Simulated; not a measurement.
# MoTe2: single-point calculation

The run: single-point calculation of MoTe2 (P-6m2, 3 atoms in the cell). Method and program: DFT PBE, scalar-relativistic, plane waves, PAW, PAW set soft_1, no spin polarisation.

The structure derives from a Materials Project entry. Figures and captions count atoms from 1; the log counts them from 0 in places.

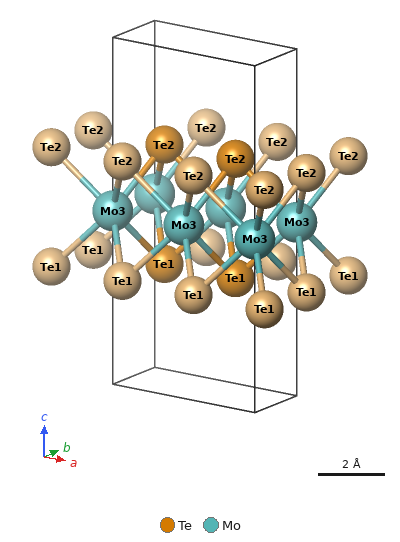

Figure 1. The input geometry (ball-and-stick view of the 2 × 1 repeat of the cell, with the vacuum cut short, seen slightly off an axis; neighbours outside the cell are drawn fainter; atoms are numbered from 1 in the order of the input). Near neighbours in the crystal (not all of them lie inside the picture): Te has 3 Mo at 2.72 Å; Mo has 6 Te at 2.72 Å.

## Results in brief

```csv
quantity,value
outcome,converged
space group (tolerance 0.01 Å),P-6m2 (187)
electrons treated,46
free energy,−18916.9166 eV
Fermi energy,2.744 eV
gap on the k-point mesh,1.25 eV
pressure,1.02 GPa
largest force (length of the vector),0.023 eV/Å
hardware,"1 thread of Arm Neoverse N1, 98 GiB of memory available, shared host"
wall time,25 s
peak memory,0.4 GiB
```

Warnings of the run: the exchange-correlation potential is rough where the density is thin.

## Input file
```yaml
crystal:
  lattice:
    - [3.472, 0.0, 0.0]
    - [-1.736, 3.0068402019, 0.0]
    - [0.0, 0.0, 17.8102]
  atoms:
    - { symbol: Te, position: [0.3333333333, 0.6666666667, 0.89679699] }
    - { symbol: Te, position: [0.3333333333, 0.6666666667, 0.10320301] }
    - { symbol: Mo, position: [0.0, 0.0, 0.0] }
basis:
  ecutwfc: 420
kpoints:
  mp_grid: { grid: [9, 9, 2] }
hamiltonian:
  xc: pbe
  pseudopotentials: { kind: paw, paw: { folder: soft_1 } }
scf:
  occupations: { method: gaussian, width: 0.05 }
output:
  forces: true
  stress: true
  eigenvalues: true
  write_density: true
  write_potential: true
  elf: true
  volumetric_format: npy
```

Run as:
```bash
dft run input.yaml --threads 1 --pin off --max-ram 2048MiB --backend cpu --events-out ev --progress --plain --runs-dir out
```

## Output
```
Engine: dft, aarch64-unknown-linux-gnu
Pseudopotentials: kind: paw
Pseudopotential: Te, paw, valence charge 16, recommended cutoff 420 eV (normal), [file]
Pseudopotential: Mo, paw, valence charge 14, recommended cutoff 420 eV (normal), [file]
Functional definition: PBE
  parameter kappa = 0.804
  parameter beta = 0.06672455060314922
  exchange = pbe_x(kappa = kappa, mu = beta*pi^2/3)
  correlation = pbe_c(beta = beta)
Crystal: 3 atoms, lattice volume = 185.934 Å³
Basis set: ecut = 420 eV, 3617 PW (Γ), exchange–correlation on 48×48×240 points (8 copies of the dense FFT grid, shifted against one another)
Bands: 28, of which v1, the nominal top of the filled ones, is band 23 counted from 1 (22 counted from 0)
Symmetry: 12 space group operations
Space group: P-6m2 (ITA 187), of the structure as read, at distance tolerance 5.7e-5 Å
k-points: 24 of 162 (time reversal used)
Non-local potential: Te, projectors of the file, l = 0: 2, l = 1: 2, l = 2: 2, l = 3: 1
Non-local potential: Mo, projectors of the file, l = 0: 3, l = 1: 2, l = 2: 2, l = 3: 1
PAW form: soft (Blöchl's): semilocal exchange-correlation on the pseudo side does not see the compensation charge
PAW one-centre angular grid: Te, 590 points (default); XC on 64 Gauss nodes
PAW one-centre angular grid: Mo, 590 points (default); XC on 64 Gauss nodes
Initial density: superposition of atomic densities (neutral atoms: chi_scale 0, normalization atom)
Initial wavefunctions: pseudopotential atomic-orbital guess
Functional: x = pbe(κ = 0.804, μ = 0.2195149727645171), c = pbe(β = 0.06672455060314922)
SCF iter   1: F=—  HF=-18917.565983 eV  |F-HF|=—  |Δ(HF+E_count)|=         —  Δρ=3.06e-2  dr2=2.39e0  ethr=3.10e-3  ⟨swp⟩=10.2  Hψ=3684  notcnv=0
preconditioner: auto → Resta (q_TF=auto, 2.162 Å⁻¹)  ε∞=3.3  [insulator: Δε(μ)=1.339 eV  Ē_g=7.699 eV  σ=0.050 eV  W_gap=1.00  n_scr=30 (ndim 8)  ℏωp=11.6 eV  f_vac=0.574  D(μ)=0.00/eV (n_scr^D=0)  ε∞_Penn≈3.3  vacuum switching on, ρ_ref=4.3e-3 e/Å³]
SCF iter   2: F=—  HF=-18917.113359 eV  |F-HF|=—  |Δ(HF+E_count)|=   4.53e-1  Δρ=1.45e-2  dr2=1.60e0  ethr=3.10e-3  ⟨swp⟩=3.0  Hψ=1334  notcnv=0  defer=24
SCF iter   3: F=—  HF=-18916.975452 eV  |F-HF|=—  |Δ(HF+E_count)|=   1.38e-1  Δρ=1.17e-2  dr2=3.94e-1  ethr=3.10e-3  ⟨swp⟩=2.8  Hψ=929  notcnv=0  defer=24
SCF iter   4: F=—  HF=-18916.927210 eV  |F-HF|=—  |Δ(HF+E_count)|=   4.82e-2  Δρ=5.33e-3  dr2=7.08e-2  ethr=8.56e-4  ⟨swp⟩=2.0  Hψ=960  notcnv=0  defer=24
SCF iter   5: F=—  HF=-18916.916697 eV  |F-HF|=—  |Δ(HF+E_count)|=   1.05e-2  Δρ=9.89e-4  dr2=2.23e-3  ethr=1.54e-4  ⟨swp⟩=2.0  Hψ=903  notcnv=0  defer=24
SCF iter   6: F=—  HF=-18916.916615 eV  |F-HF|=—  |Δ(HF+E_count)|=   8.25e-5  Δρ=4.24e-4  dr2=5.50e-4  ethr=4.84e-6  ⟨swp⟩=2.0  Hψ=845  notcnv=0  defer=24
SCF iter   7: F=—  HF=-18916.916516 eV  |F-HF|=—  |Δ(HF+E_count)|=   9.89e-5  Δρ=6.17e-5  dr2=1.20e-5  ethr=1.19e-6  ⟨swp⟩=2.0  Hψ=824  notcnv=0  defer=24
SCF iter   8: F=—  HF=-18916.916566 eV  |F-HF|=—  |Δ(HF+E_count)|=   4.98e-5  Δρ=1.66e-5  dr2=7.43e-7  ethr=2.61e-8  ⟨swp⟩=2.2  Hψ=1176  notcnv=0  defer=24
SCF iter   9: F=-18916.916566 eV  HF=-18916.916566 eV  |F-HF|=4.05e-9  |Δ(HF+E_count)|=   8.34e-8  Δρ=1.95e-6  dr2=1.18e-8  ethr=2.17e-10  ⟨swp⟩=19.2  Hψ=5801  notcnv=0
SCF 1 converged in 9 iterations: F = -18916.916566 eV  dr2 = 1.18e-8
  greatest PAW one-centre occupation: 0.999 electrons in one spin orbital (limit 2), on the Mo atom at site 2 (counted from 0), in its partial waves of l = 0
WARN: The output density's exchange-correlation potential varies sharply where the density is thin. Do not read a vacuum level from v_tot or v_xc, or from such a field of the output density. On a cell that repeats whose density bears no net charge and no dipole along the vacuum's axis use v_es (v_loc + v_h of the components); under efield.dipole_correction with no amplitude use v_es + v_field, which holds any external_charges[].barrier, or the levels of the report's work_function block, which leave it out; under a non-zero efield.amplitude the vacuum is tilted and has no level; on a cell that repeats and bears such a dipole with no correction it is tilted too, and efield.dipole_correction with no amplitude gives each side of its ramp a level where efield: is served; in a cell that repeats whose density bears a net charge (total_charge, or a fill off its count) it is curved and has none; of a slab under crystal.periodic whose density bears no net charge use v_es, which has a level on each side, short of where the two are joined; of another it falls or rises all the way out and has none; of a slab beside external_charges read slab_vacuum_level instead, which it has where they leave it neutral. The grid or the basis barely resolves most such structure, and the values can differ between equally converged runs; as a rule a tighter scf.convergence.dr2_threshold does not remove it. Where the density itself ripples (under the LDA too) a higher basis.ecutwfc lessens it. The files hold the spikes' plane waves up to the density's cutoff. Files: v_tot_of_output_density and the like, and their columns of v_z.tsv (output.write_potential); v_xc_of_output_density and the like, and their columns of v_comp_z.tsv (output.write_potential_components). Measured: with its Gaussian average of σ = 0.25 Å subtracted twice, the exchange-correlation potential is over 0.1 eV at 100 of the grid points where the equally averaged density (valence and model cores) is under 1e-3 e/Å³, and 0.251 eV at the most among them, at an averaged density of 3.6e-8 e/Å³. See output.write_potential in the manual, Limitations
SCF converged after 9 iterations
Free energy (F): -18916.916566 eV
Harris-Foulkes:  -18916.916566 eV  (|F-HF|=4.05e-9)
Internal energy: -18916.916566 eV  (E = F + TS)
E sigma→0 (E₀):  -18916.916566 eV
Fermi energy:    2.744426 eV
--- Per-component energies (eV) ---
  E_band       = -1041.248985
  E_kinetic    = 768.195374
  E_local      = -29364.814506  (includes V_loc(G=0)·N_el)
  E_nonlocal   = 282.599464
  E_hartree    = 14325.532858
  E_xc         = -421.123127
  E_vxc        = -423.609625  (∫ρ·V_xc dr)
  E_paw        = -12556.316776  (= ΣΔE_a)
  E_vpaw       = -954.678024  (= ΣTr[D̂ρ^β])
  E_aug_tail   = 0.000233  (compensation charges beyond the density's cutoff)
  E_ewald      = 8049.009913
  E_smearing   = -0.000000  (= −TS)
  E_closure    = -0.000000  (closes the sum)
  Σ components = -18916.916566   (vs F -18916.916566, Δ=0.00e0)
--- Forces (eV/Å), atoms counted from 1 ---
  atom   1  Te    -0.00000000    -0.00000000    -0.02282907
  atom   2  Te    -0.00000000    -0.00000000     0.02282907
  atom   3  Mo     0.00000000     0.00000000     0.00000000
  max |Σ_I F_I| component: 1.85e-17 eV/Å
--- Stress (GPa, compression-positive) ---
        1.497336       0.000000      -0.000000
        0.000000       1.497336       0.000000
       -0.000000       0.000000       0.072180
  P = ⅓ Tr σ = 1.0223 GPa (10.223 kbar)
--- Band table (eV; the first three rows and the last of 24) ---
  k-point 0: bands = ["-58.5304", "-34.4471", "-34.4471", "-34.4378", "-34.4378", "-34.3734", "-34.3734", "-34.3632", "-34.3632", "-34.3513", "-34.3440", "-32.7172", "-32.5215", "-32.5215", "-10.6765", "-9.7958", "-3.0002", "0.0964", "0.6039", "0.6039", "1.3725", "1.3725", "1.4180", "5.4076", "5.4076", "5.6639", "5.6639", "6.1482"]
  k-point 1: bands = ["-58.5304", "-34.4471", "-34.4471", "-34.4378", "-34.4378", "-34.3734", "-34.3734", "-34.3632", "-34.3632", "-34.3513", "-34.3440", "-32.7172", "-32.5215", "-32.5215", "-10.6765", "-9.7958", "-3.0002", "0.0964", "0.6039", "0.6039", "1.3725", "1.3725", "1.4180", "5.4076", "5.4076", "5.6639", "5.6639", "6.2667"]
  k-point 2: bands = ["-58.5291", "-34.4462", "-34.4439", "-34.4396", "-34.4349", "-34.3744", "-34.3741", "-34.3669", "-34.3635", "-34.3500", "-34.3425", "-32.7085", "-32.5399", "-32.5250", "-10.4953", "-9.6655", "-2.8018", "-0.1237", "0.2162", "0.7535", "1.1462", "1.3847", "1.4268", "4.7096", "4.7353", "5.2882", "5.5237", "6.4064"]
  k-point 23: bands = ["-58.5180", "-34.4500", "-34.4273", "-34.4240", "-34.4234", "-34.3944", "-34.3851", "-34.3701", "-34.3694", "-34.3425", "-34.3293", "-32.6458", "-32.6350", "-32.6054", "-8.1404", "-8.0090", "-2.5340", "-2.3996", "-1.8120", "-1.0145", "-0.8002", "0.2403", "2.1217", "3.4003", "3.8343", "4.7594", "6.3281", "7.1962"]
```

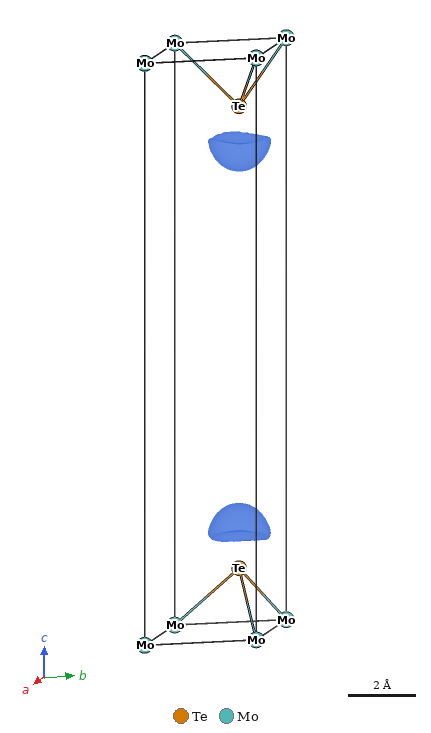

Figure 2. Isosurface of the electron localisation function at 0.75 (blue), seen slightly off an axis. Core shells and regions of very low density are left out. Sticks mark near contacts. The outline is the cell set on symmetry axes. Profiles from the grid: Te–Mo (2.72 Å): the ELF is about 0.55 at the midpoint. In a PAW calculation such maps are meaningful between the atoms, not at the nuclei.

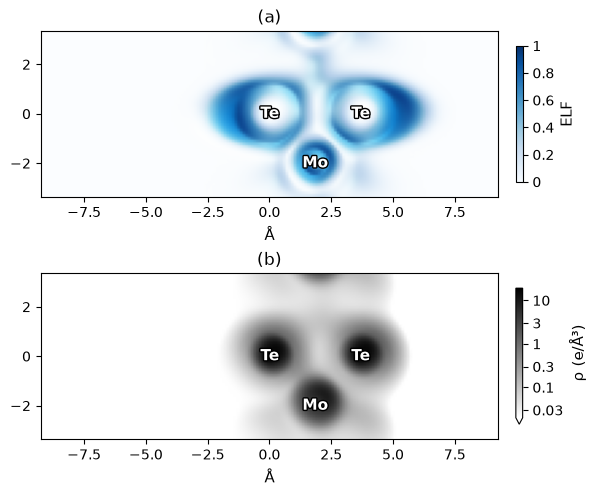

Figure 3. (a) ELF; (b) valence pseudo-density on the (110) plane of the conventional cell. Atoms in the plane: Te and Mo. Te–Mo (2.72 Å): ρ at the midpoint is about 0.45 e/Å³; the ELF is about 0.55 at the midpoint. The density dies away to nearly zero in the voids. The strong features right at Mo lie inside the PAW spheres (semicore, d or f shells) and say nothing about bonding.

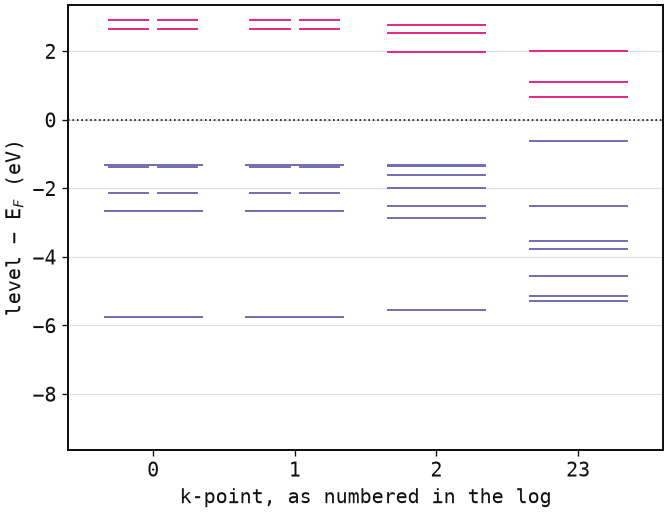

Figure 4. Kohn–Sham levels near the Fermi level (dotted) at the few k-points that the log prints; levels within 0.02 eV of each other stand side by side. Among these points the highest filled and lowest empty levels are 1.28 eV apart; the gap on the full mesh, 1.25 eV, has an edge at a point that isn't printed.
